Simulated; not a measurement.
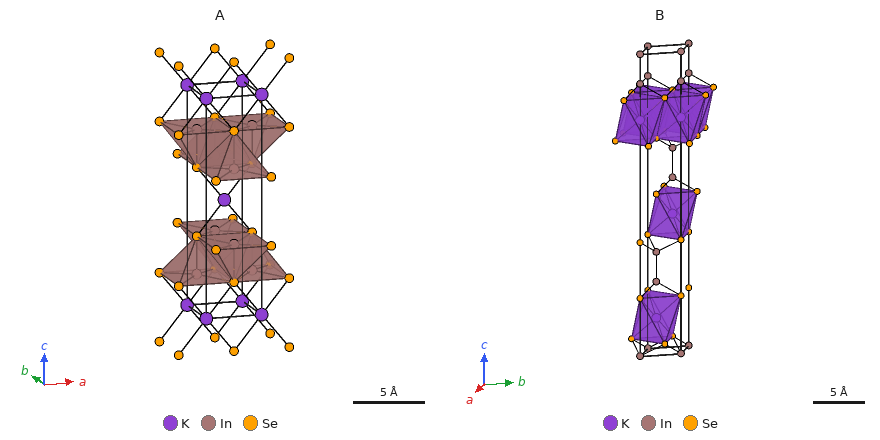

Two structures of KIn$_{2}$Se$_{2}$, each relaxed to rest (conventional cells in solid outline, small ones repeated, not to one scale). Method: DFT PBE+D3(BJ), scalar-relativistic, plane waves, PAW, without spin polarisation.

**Which two forms are compared?**

A: 10 atoms a cell on a body-centred orthorhombic lattice, Immm. B: 15 atoms a cell on a rhombohedral (trigonal R) lattice, R3m.

**Which has the lower energy, and by how much?**

B is lower, by 45 meV/atom at this level of theory (energies at zero smearing). Volumes: A 30.0, B 32.5 Å³/atom.

Timing: of two timed runs behind this (PBE+D3(BJ) cell relaxation), the shorter needed 2.4 min of wall time and the longer 6.1 min, on 2 threads of Arm Neoverse N1 or Arm Neoverse V1. Shared hosts; development build.
